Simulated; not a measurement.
# BP (F-43m): V_B, q = −1

One charge state (−1) of a vacancy in BP (F-43m), run in a cell of 54 host atoms with 1 B taken out.

Calculated with an electronic-structure code; plane-wave PAW DFT, r2SCAN; relaxation and single points of a defect supercell at fixed charge in a uniform background.

## Step 1: Starting point

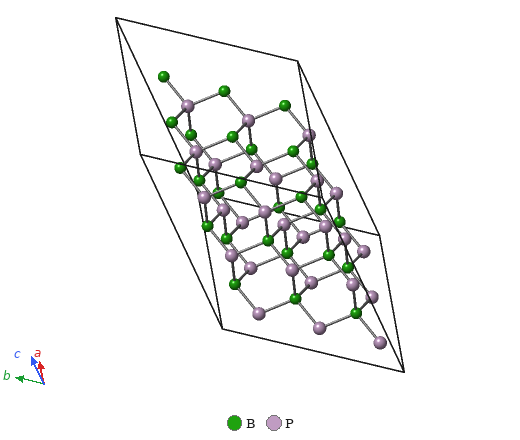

The starting structure, seen from a free direction (boron green, phosphorus pink).

The cell holds 53 atoms: 26 B and 27 P. Cell: a = 9.767 Å, b = 9.767 Å, c = 9.767 Å, α = 60.0°, β = 60.0°, γ = 60.0°. It derives from BP (space group F-43m). Nearest the centre at fractional (0.667, 0.333, 0.667): P40 at 1.99 Å, P22 at 1.99 Å, P24 at 1.99 Å, P28 at 1.99 Å, B9 at 3.26 Å, B25 at 3.26 Å, B29 at 3.26 Å, B5 at 3.26 Å. The cell carries charge −1.

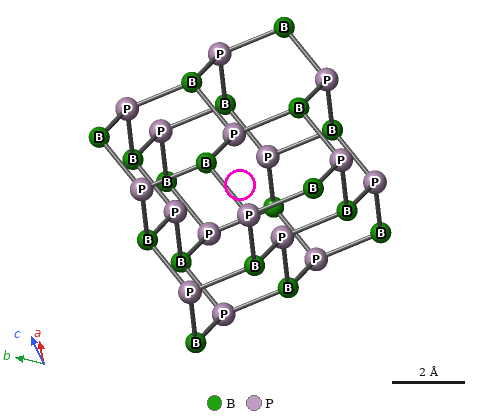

The atoms within 5 Å of the centre. A ring marks the centre wherever it is empty.

Screening for the image-charge correction: ε∞ = 9.31, ε0 = 9.42, computed on the host (DFPT, PBEsol, on the r2SCAN cell), and a cell off the functional's own equilibrium shifts the ionic part.

The relaxed host is scaled by +1.5 % along all axes; the dielectric constants are those of the unstrained host.

The cell's shortest repeat is 9.8 Å.

## Step 2: Relaxation, r2SCAN

Random displacements of about 0.05 Å break the site symmetry at the start, so that the relaxation can reach a distorted minimum if there is one. Forces are taken on a 2×2×2 shifted mesh. The cell holds 1 electron more than the neutral one, with a uniform background that keeps it neutral on the whole.

Contents of qm1.relax/input.yaml:

```yaml
crystal:
  lattice:
    - [0.0, 6.90662457, 6.90662457]
    - [6.90662457, 0.0, 6.90662457]
    - [6.90662457, 6.90662457, 0.0]
  atoms:
    - { symbol: B, position: [0.0, 0.0, 0.0] }
    - { symbol: P, position: [0.25, 0.25, 0.25] }
    - { symbol: B, position: [0.0, 0.0, 0.33333333] }
    - { symbol: P, position: [0.25, 0.25, 0.58333333] }
    - { symbol: B, position: [0.0, 0.0, 0.66666667] }
    - { symbol: P, position: [0.25, 0.25, 0.91666667] }
    - { symbol: B, position: [0.0, 0.33333333, 0.0] }
    - { symbol: P, position: [0.25, 0.58333333, 0.25] }
    - { symbol: B, position: [0.0, 0.33333333, 0.33333333] }
    - { symbol: P, position: [0.25, 0.58333333, 0.58333333] }
    - { symbol: B, position: [0.0, 0.33333333, 0.66666667] }
    - { symbol: P, position: [0.25, 0.58333333, 0.91666667] }
    - { symbol: B, position: [0.0, 0.66666667, 0.0] }
    - { symbol: P, position: [0.25, 0.91666667, 0.25] }
    - { symbol: B, position: [0.0, 0.66666667, 0.33333333] }
    - { symbol: P, position: [0.25, 0.91666667, 0.58333333] }
    - { symbol: B, position: [0.0, 0.66666667, 0.66666667] }
    - { symbol: P, position: [0.25, 0.91666667, 0.91666667] }
    - { symbol: B, position: [0.33333333, 0.0, 0.0] }
    - { symbol: P, position: [0.58333333, 0.25, 0.25] }
    - { symbol: B, position: [0.33333333, 0.0, 0.33333333] }
    - { symbol: P, position: [0.58333333, 0.25, 0.58333333] }
    - { symbol: B, position: [0.33333333, 0.0, 0.66666667] }
    - { symbol: P, position: [0.58333333, 0.25, 0.91666667] }
    - { symbol: B, position: [0.33333333, 0.33333333, 0.0] }
    - { symbol: P, position: [0.58333333, 0.58333333, 0.25] }
    - { symbol: B, position: [0.33333333, 0.33333333, 0.33333333] }
    - { symbol: P, position: [0.58333333, 0.58333333, 0.58333333] }
    - { symbol: B, position: [0.33333333, 0.33333333, 0.66666667] }
    - { symbol: P, position: [0.58333333, 0.58333333, 0.91666667] }
    - { symbol: B, position: [0.33333333, 0.66666667, 0.0] }
    - { symbol: P, position: [0.58333333, 0.91666667, 0.25] }
    - { symbol: B, position: [0.33333333, 0.66666667, 0.33333333] }
    - { symbol: P, position: [0.58333333, 0.91666667, 0.58333333] }
    - { symbol: B, position: [0.33333333, 0.66666667, 0.66666667] }
    - { symbol: P, position: [0.58333333, 0.91666667, 0.91666667] }
    - { symbol: B, position: [0.66666667, 0.0, 0.0] }
    - { symbol: P, position: [0.91666667, 0.25, 0.25] }
    - { symbol: B, position: [0.66666667, 0.0, 0.33333333] }
    - { symbol: P, position: [0.91666667, 0.25, 0.58333333] }
    - { symbol: B, position: [0.66666667, 0.0, 0.66666667] }
    - { symbol: P, position: [0.91666667, 0.25, 0.91666667] }
    - { symbol: B, position: [0.66666667, 0.33333333, 0.0] }
    - { symbol: P, position: [0.91666667, 0.58333333, 0.25] }
    - { symbol: B, position: [0.66666667, 0.33333333, 0.33333333] }
    - { symbol: P, position: [0.91666667, 0.58333333, 0.58333333] }
    - { symbol: P, position: [0.91666667, 0.58333333, 0.91666667] }
    - { symbol: B, position: [0.66666667, 0.66666667, 0.0] }
    - { symbol: P, position: [0.91666667, 0.91666667, 0.25] }
    - { symbol: B, position: [0.66666667, 0.66666667, 0.33333333] }
    - { symbol: P, position: [0.91666667, 0.91666667, 0.58333333] }
    - { symbol: B, position: [0.66666667, 0.66666667, 0.66666667] }
    - { symbol: P, position: [0.91666667, 0.91666667, 0.91666667] }
  host:
    repeats: [3, 3, 3]
    atoms:
      - { symbol: B, position: [0.0, 0.0, 0.0] }
      - { symbol: P, position: [0.75, 0.75, 0.75] }
total_charge: -1
basis:
  ecutwfc: 500
  xc_grid: 2
hamiltonian:
  xc: r2scan
  pseudopotentials: { kind: paw, paw: { folder: soft_1 } }
kpoints:
  mp_grid: { grid: [2, 2, 2], shift: [0.5, 0.5, 0.5] }
scf:
  occupations: { method: fixed }
  max_iter: 100
output:
  forces: true
  charged_corrections:
    epsilon: 9.31
    static_epsilon: 9.42
    defect_position: [0.666667, 0.333333, 0.666667]
relax:
  f_tol: 0.02
  max_steps: 80
  random_displacement: { amplitude: 0.05, seed: 6615 }
checkpoint:
  write: "../qm1.relax.run"
  compress: false
  write_wavefunctions: true
  write_every: 100000
```

Launch:

```
$ dft run input.yaml --threads 4 --pin off --max-ram 7536MiB --backend cpu --events-out ev --progress --plain --runs-dir out
```

Numbers of over 12 decimals in the logs are rounded to 6 here.

Output:

```text
[... repeated set-up lines and file paths are left out, and long positions are rounded to six places ...]
Engine: dft, aarch64-unknown-linux-gnu
Pseudopotentials: kind: paw
Pseudopotential: B, paw, valence charge 3, recommended cutoff 500 eV (meta_gga), soft_1/B.paw
Pseudopotential: P, paw, valence charge 5, recommended cutoff 500 eV (meta_gga), soft_1/P.paw
Functional definition: r2SCAN
  parameter k0 = 0.174
  parameter k1 = 0.065
  parameter a1 = 4.9479
  exchange = r2scan_x(k0 = k0, k1 = k1, a1 = a1)
  correlation = r2scan_c
Crystal: 53 atoms, lattice volume = 658.912 Å³
Basis set: ecut = 500 eV, 16625 PW (Γ), exchange–correlation on 144×144×144 points (8 copies of the dense FFT grid, shifted against one another)
Bands: 160, of which v1, the nominal top of the filled ones, is band 107 counted from 1 (106 counted from 0)
Symmetry: 1 space group operations
k-points: 4 of 8 (time reversal used)
Non-local potential: B, projectors of the file, l = 0: 2, l = 1: 2, l = 2: 1
Non-local potential: P, projectors of the file, l = 0: 2, l = 1: 2, l = 2: 1
PAW form: soft (Blöchl's): semilocal exchange-correlation on the pseudo side does not see the compensation charge
PAW frozen core: B, regenerated for the run's functional (the file was generated under x = pbe(κ = 0.804, μ = 0.219515), c = pbe(β = 0.066725))
PAW frozen core: P, regenerated for the run's functional (the file was generated under x = pbe(κ = 0.804, μ = 0.219515), c = pbe(β = 0.066725))
PAW one-centre angular grid: B, 302 points (default); XC on 223 of its mesh's 2233 points in the sphere
PAW one-centre angular grid: P, 302 points (default); XC on 160 Gauss nodes
Initial density: superposition of atomic densities (chi_scale 0.1, normalization cell, long waves kept (reshape's long-wave potential 0.02 eV rms))
Initial wavefunctions: pseudopotential atomic-orbital guess
Functional: x = r2scan, c = r2scan; τ floored in thin density (d = 2e-4 eV/Å³)
SCF iter   1: F=—  HF=-24587.408976 eV  |F-HF|=—  |Δ(HF+E_count)|=         —  Δρ=7.83e-2  dr2=4.42e1  dr2_τ=4.94e0  ethr=3.10e-3  ⟨swp⟩=5.0  Hψ=2316  notcnv=0  defer=199
preconditioner: auto → Resta (q_TF=auto, 2.262 Å⁻¹)  ε∞=4.5  [insulator: Δε(μ)=0.143 eV  Ē_g=11.285 eV  n_scr=136 (ndim 8)  ℏωp=21.2 eV  f_vac=0.000  ε∞_Penn≈4.5]
SCF iter   2: F=—  HF=-24579.580488 eV  |F-HF|=—  |Δ(HF+E_count)|=    7.83e0  Δρ=3.94e-2  dr2=1.03e1  dr2_τ=2.24e-1  ethr=3.10e-3  ⟨swp⟩=3.0  Hψ=1124  notcnv=0  defer=202
SCF iter   3: F=—  HF=-24579.471310 eV  |F-HF|=—  |Δ(HF+E_count)|=   1.09e-1  Δρ=1.59e-2  dr2=4.01e0  dr2_τ=8.14e-2  ethr=3.10e-3  ⟨swp⟩=3.0  Hψ=807  notcnv=0  defer=203
SCF iter   4: F=—  HF=-24578.814280 eV  |F-HF|=—  |Δ(HF+E_count)|=   6.57e-1  Δρ=7.44e-3  dr2=7.73e-1  dr2_τ=6.42e-3  ethr=1.88e-3  ⟨swp⟩=2.8  Hψ=693  notcnv=0  defer=202
SCF iter   5: F=—  HF=-24579.064786 eV  |F-HF|=—  |Δ(HF+E_count)|=   2.51e-1  Δρ=1.10e-2  dr2=2.43e0  dr2_τ=2.12e-2  ethr=3.61e-4  ⟨swp⟩=4.0  Hψ=808  notcnv=0  defer=204  recentre
SCF iter   6: F=—  HF=-24578.753964 eV  |F-HF|=—  |Δ(HF+E_count)|=   3.11e-1  Δρ=3.00e-3  dr2=1.24e-1  dr2_τ=8.45e-4  ethr=3.61e-4  ⟨swp⟩=3.0  Hψ=793  notcnv=0  defer=204
SCF iter   7: F=—  HF=-24578.754726 eV  |F-HF|=—  |Δ(HF+E_count)|=   7.62e-4  Δρ=1.66e-3  dr2=4.33e-2  dr2_τ=5.44e-4  ethr=5.79e-5  ⟨swp⟩=2.0  Hψ=548  notcnv=0  defer=204
SCF iter   8: F=—  HF=-24578.755872 eV  |F-HF|=—  |Δ(HF+E_count)|=   1.15e-3  Δρ=1.12e-3  dr2=2.30e-2  dr2_τ=3.76e-4  ethr=2.02e-5  ⟨swp⟩=3.0  Hψ=609  notcnv=0  defer=204
SCF iter   9: F=—  HF=-24578.755701 eV  |F-HF|=—  |Δ(HF+E_count)|=   1.70e-4  Δρ=9.37e-4  dr2=1.59e-2  dr2_τ=6.08e-5  ethr=1.08e-5  ⟨swp⟩=2.0  Hψ=501  notcnv=0  defer=204
SCF iter  10: F=—  HF=-24578.755444 eV  |F-HF|=—  |Δ(HF+E_count)|=   2.57e-4  Δρ=6.85e-4  dr2=8.79e-3  dr2_τ=3.43e-5  ethr=7.43e-6  ⟨swp⟩=1.0  Hψ=509  notcnv=0  defer=204
SCF iter  11: F=—  HF=-24578.755039 eV  |F-HF|=—  |Δ(HF+E_count)|=   4.05e-4  Δρ=4.98e-4  dr2=4.63e-3  dr2_τ=4.62e-5  ethr=4.11e-6  ⟨swp⟩=2.0  Hψ=621  notcnv=0  defer=204
SCF iter  12: F=—  HF=-24578.754908 eV  |F-HF|=—  |Δ(HF+E_count)|=   1.32e-4  Δρ=1.90e-4  dr2=6.63e-4  dr2_τ=1.16e-6  ethr=2.16e-6  ⟨swp⟩=1.2  Hψ=517  notcnv=0  defer=204
SCF iter  13: F=-24578.754879 eV  HF=-24578.754884 eV  |F-HF|=4.53e-6  |Δ(HF+E_count)|=   2.38e-5  Δρ=1.99e-5  dr2=6.47e-6  dr2_τ=1.65e-7  ethr=4.67e-9  ⟨swp⟩=5.0  Hψ=2054  notcnv=0
SCF 1 converged in 13 iterations: F = -24578.754879 eV  dr2 = 6.47e-6
  greatest PAW one-centre occupation: 0.778 electrons in one spin orbital (limit 2), on the P atom at site 23 (counted from 0), in its partial waves of l = 0
relax step   1: F+E_penalty+E_count = -24578.75487940 eV  Δ(F+E_penalty+E_count) = +0.000e0 eV  max|allowed force component| = 1.707e0 eV/Å  Δτ_max = 0.0000 Å  (13 SCF iters, dr2 threshold 1.00e-5 eV, accepted)
[... the SCF cycles and remarks between the steps are left out from here to the last step ...]
relax step   2: F+E_penalty+E_count = -24579.78482185 eV  Δ(F+E_penalty+E_count) = -1.030e0 eV  max|allowed force component| = 7.300e-1 eV/Å  Δτ_max = 0.0958 Å  (7 SCF iters, dr2 threshold 1.00e-4 eV, accepted)
relax step   3: F+E_penalty+E_count = -24580.11133937 eV  Δ(F+E_penalty+E_count) = -3.265e-1 eV  max|allowed force component| = 2.069e-1 eV/Å  Δτ_max = 0.0504 Å  (6 SCF iters, dr2 threshold 3.33e-5 eV, accepted)
relax step   4: F+E_penalty+E_count = -24580.06511397 eV  Δ(F+E_penalty+E_count) = +4.623e-2 eV  max|allowed force component| = 5.483e-1 eV/Å  Δτ_max = 0.0753 Å  (7 SCF iters, dr2 threshold 3.44e-6 eV, rejected (line search))
relax step   5: F+E_penalty+E_count = -24580.11984898 eV  Δ(F+E_penalty+E_count) = -8.510e-3 eV  max|allowed force component| = 1.527e-2 eV/Å  Δτ_max = 0.0228 Å  (9 SCF iters, accepted)
relax step   6: F+E_penalty+E_count = -24580.11993829 eV  Δ(F+E_penalty+E_count) = -8.932e-5 eV  max|allowed force component| = 6.472e-3 eV/Å  Δτ_max = 0.0013 Å  (5 SCF iters, accepted)
SCF iter   1: F=—  HF=-24580.120179 eV  |F-HF|=—  |Δ(HF+E_count)|=         —  Δρ=9.82e-5  dr2=1.49e-4  dr2_τ=8.00e-6  ethr=3.30e-7  ⟨swp⟩=4.0  Hψ=1267  notcnv=0  defer=204
SCF iter   2: F=—  HF=-24580.120175 eV  |F-HF|=—  |Δ(HF+E_count)|=   4.46e-6  Δρ=6.69e-5  dr2=8.28e-5  dr2_τ=2.16e-6  ethr=6.95e-8  ⟨swp⟩=2.0  Hψ=721  notcnv=0  defer=204
SCF iter   3: F=—  HF=-24580.119966 eV  |F-HF|=—  |Δ(HF+E_count)|=   2.08e-4  Δρ=2.40e-5  dr2=3.25e-6  dr2_τ=3.75e-8  ethr=3.87e-8  ⟨swp⟩=2.0  Hψ=526  notcnv=0  defer=204
SCF iter   4: F=—  HF=-24580.119966 eV  |F-HF|=—  |Δ(HF+E_count)|=   1.14e-7  Δρ=9.93e-6  dr2=1.40e-6  dr2_τ=3.08e-8  ethr=1.52e-9  ⟨swp⟩=2.0  Hψ=742  notcnv=0  defer=204
SCF iter   5: F=-24580.119966 eV  HF=-24580.119966 eV  |F-HF|=3.97e-10  |Δ(HF+E_count)|=   4.91e-8  Δρ=2.73e-6  dr2=5.32e-8  dr2_τ=8.61e-10  ethr=4.67e-11  ⟨swp⟩=3.5  Hψ=2303  notcnv=0
SCF 7 converged in 5 iterations: F = -24580.119966 eV  dr2 = 5.32e-8
relax step   7: F+E_penalty+E_count = -24580.11996598 eV  Δ(F+E_penalty+E_count) = -2.768e-5 eV  max|allowed force component| = 3.653e-3 eV/Å  Δτ_max = 0.0011 Å  (5 SCF iters, accepted)
NSCF: frozen V_eff on 4 k-points
the band table was solved once a step of the walk had ended and its energy, with any forces and stress, was formed, with the checks that follow a solve (3947 applications of the Hamiltonian). They found nothing against the state; [...]
iter 1 solved again at ethr=2.49e-11 eV; its pass at ethr=3.10e-3 eV (dr2=5.32e-8 eV) is discarded
SCF iter   1: F=—  HF=-24580.119966 eV  |F-HF|=—  |Δ(HF+E_count)|=         —  Δρ=2.73e-6  dr2=5.33e-8  dr2_τ=8.61e-10  ethr=2.49e-11  ⟨swp⟩=1.0  Hψ=1776  notcnv=0
SCF iter   2: F=-24580.119966 eV  HF=-24580.119966 eV  |F-HF|=2.38e-9  |Δ(HF+E_count)|=   1.10e-8  Δρ=1.85e-6  dr2=2.43e-8  dr2_τ=4.15e-10  ethr=2.49e-11  ⟨swp⟩=4.0  Hψ=1607  notcnv=0
SCF 8 converged in 2 iterations: F = -24580.119966 eV  dr2 = 2.43e-8
NSCF: frozen V_eff on 4 k-points
the band table was solved once a step of the walk had ended and its energy, with any forces and stress, was formed, with the checks that follow a solve (2488 applications of the Hamiltonian). They found nothing against the state; [...]
SCF converged after 2 iterations
Free energy (F): -24580.119966 eV
Harris-Foulkes:  -24580.119966 eV  (|F-HF|=2.38e-9)
Internal energy: -24580.119966 eV  (E = F + TS)
E sigma→0 (E₀):  -24580.119966 eV
Fermi energy:    9.235643 eV
--- Per-component energies (eV) ---
  E_band       = 393.763934
  E_kinetic    = 3159.288140
  E_local      = -1780.189366  (includes V_loc(G=0)·N_el)
  E_nonlocal   = 1042.060613
  E_hartree    = 497.675944
  E_xc         = -2694.622723
  E_vxc        = -2881.975039  (∫ρ·V_xc dr)
  E_paw        = -17350.380753  (= ΣΔE_a)
  E_vpaw       = -271.909573  (= ΣTr[D̂ρ^β])
  E_aug_tail   = 0.000002  (compensation charges beyond the density's cutoff)
  E_vtau       = 131.137275  (kinetic-family band-sum trace: ∫τ·v_τ [+ j·A + Jᵃ·Aᵃ] dr)
  E_ewald      = -7451.019585
  E_core_change = -2.932238  (= ΣΔE_core)
  E_smearing   = -0.000000  (= −TS)
  E_closure    = 0.000000  (closes the sum)
  E_deformation_potential = -15.330635  (in the stress; not in F)
  Σ components = -24580.119966   (vs F -24580.119966, Δ=0.00e0)
--- Forces (eV/Å), atoms counted from 1 ---
  atom   1  B     -0.00022645    -0.00012737     0.00011206
  atom   2  P     -0.00103376     0.00183291     0.00127674
  [... 2 atoms left out ...]
  atom   5  B      0.00179816    -0.00200510    -0.00244366
  [... 5 atoms left out ...]
  atom  11  B     -0.00024803    -0.00034123    -0.00005252
  [... 10 atoms left out ...]
  atom  22  P      0.00142314     0.00026027    -0.00189534
  [... 1 atom left out ...]
  atom  24  P     -0.00368020     0.00152205    -0.00165088
  atom  25  B     -0.00007840    -0.00152420    -0.00054571
  [... 2 atoms left out ...]
  atom  28  P     -0.00224051     0.00114005     0.00385585
  [... 8 atoms left out ...]
  atom  37  B      0.00282906     0.00083382    -0.00117482
  [... 2 atoms left out ...]
  atom  40  P      0.00245126     0.00138226     0.00247902
  [... 2 atoms left out ...]
  atom  43  B      0.00090276     0.00047634     0.00148568
  [... 8 atoms left out ...]
  atom  52  B     -0.00003280    -0.00147507    -0.00065081
  [... 1 atom left out ...]
  max |Σ_I F_I| component: 2.84e-3 eV/Å
--- Charged-cell corrections in eV (Makov–Payne, q = -1.000 e, ε = 9.420) ---
  F (periodic)     = -24580.119966  (uncorrected; the corrections below are reported, never added to it)
  E_corr1          = +0.253689  (monopole, q²α_M/2εL)
  F Makov-Payne    = -24579.866277  (F + E_corr1; no measured alignment; for a localised charge, not one spread in a band: unchecked)
  no potential alignment in this run, which stands beside a crystal: run the host's input off dft write-host-input, and read the two finished runs by dft place-levels (neither reads a slab, a wire or a sheet, whose cell leaves a vacuum)
--- Band table (eV) ---
  k-point 0: bands = ["-7.2860", "-6.3012", "-5.7042", "-5.6954", [... 152 left out ...] "14.6105", "14.6530", "14.6791", "14.8962"]
  k-point 1: bands = ["-6.9669", "-6.6153", "-6.3015", "-5.9949", [... 152 left out ...] "14.6185", "14.6258", "14.7286", "14.8666"]
  [... further k-points left out ...]
--- Relaxed structure (7 steps of the walk, 6 accepted, 0 SCFs on fresh bases) ---
  F+E_penalty+E_count = -24580.11996598 eV   max|allowed force component| = 3.653e-3 eV/Å
  atoms:
    - { symbol: B, position: [0.000222, -0.000857, 0.001665] }
    - { symbol: P, position: [0.249905, 0.249205, 0.251616] }
    [... 2 atoms left out ...]
    - { symbol: B, position: [0.000575, -0.001002, 0.668568] }
    [... 5 atoms left out ...]
    - { symbol: B, position: [0.000583, 0.330735, 0.668416] }
    [... 10 atoms left out ...]
    - { symbol: P, position: [0.581601, 0.255428, 0.580381] }
    [... 1 atom left out ...]
    - { symbol: P, position: [0.589276, 0.247959, 0.919719] }
    - { symbol: B, position: [0.338219, 0.332862, -0.002910] }
    [... 2 atoms left out ...]
    - { symbol: P, position: [0.578294, 0.585026, 0.582769] }
    [... 8 atoms left out ...]
    - { symbol: B, position: [0.667605, 0.000956, 0.000155] }
    [... 2 atoms left out ...]
    - { symbol: P, position: [0.918159, 0.244679, 0.590946] }
    [... 2 atoms left out ...]
    - { symbol: B, position: [0.666858, 0.331612, 0.002959] }
    [... 8 atoms left out ...]
    - { symbol: B, position: [0.664175, 0.665197, 0.666329] }
    [... 1 atom left out ...]
```

The job ended after 3.4 min (4 threads of Arm Neoverse V1, shared host; peak memory 3 GiB; 13 min of CPU time).

Step by step:

```csv
step,energy less that of the first step (eV),largest force component (eV/Å)
1,0.0000,1.7072
2,-1.0299,0.7300
3,-1.3565,0.2069
4,-1.3102,0.5483
5,-1.3650,0.0153
6,-1.3651,0.0065
7,-1.3651,0.0037
```

Relaxation step 4 was tried and not accepted.

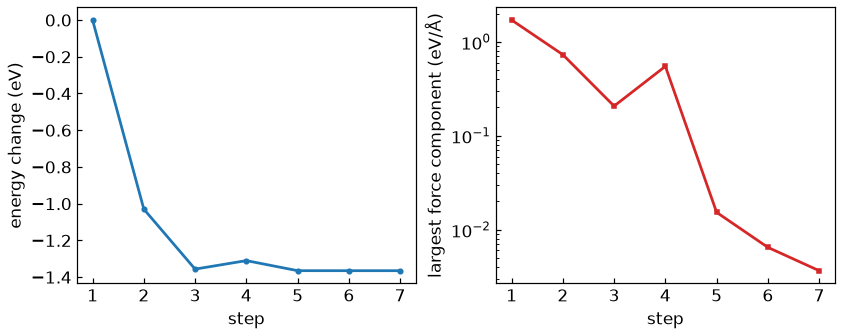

Energy and largest force along the relaxation.

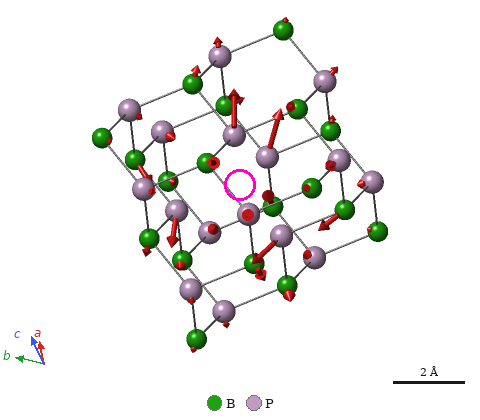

Displacements in the relaxation from the typed sites near the centre, exaggerated, the mean shift taken out; the longest in the cell stands for 0.07 Å. A ring marks the centre wherever it is empty.

The atoms that moved most (Å, from the sites as typed, ahead of the random displacement, the mean shift of all atoms taken out):

```csv
atom,dx,dy,dz,length
P24,0.002,0.057,0.032,0.065
P40,0.011,0.058,-0.022,0.063
P22,0.012,-0.038,0.030,0.050
P28,0.003,-0.044,-0.018,0.048
B25,-0.029,0.008,0.035,0.046
B9,0.029,0.009,-0.034,0.046
B41,0.015,-0.029,0.021,0.038
B52,-0.018,-0.025,-0.022,0.038
```

The largest force component ends at 0.0037 eV/Å, within the tolerance of 0.02 eV/Å. The energy fell by 1.37 eV, counted from the randomly displaced start.

The atoms nearest to the centre after the run:

```csv
atom,distance (Å)
P22,1.988
P40,2.007
P28,2.008
P24,2.019
B9,3.204
B25,3.218
B52,3.228
B41,3.231
B50,3.245
B37,3.252
B29,3.256
B11,3.257
B45,3.260
B5,3.264
B35,3.264
B43,3.277
```

(Continued in part 2 of 2.)

[Logs are printed without paths, hosts, clocks, repeated set-up lines and the standing remarks that a program may print on its own settings, such as how far it seeks lower states.]

[Hosts, paths, dates, database ids (printed as entryN), source tags and the programs' standing remarks are cut or masked in the printed files.]

[A defect's name tells the site on which it was built; relaxed atoms can leave that site.]

[For some hosts the program warned that the k-mesh of the response run may be too coarse for force constants and the static dielectric constant; such warnings are not shown here.]
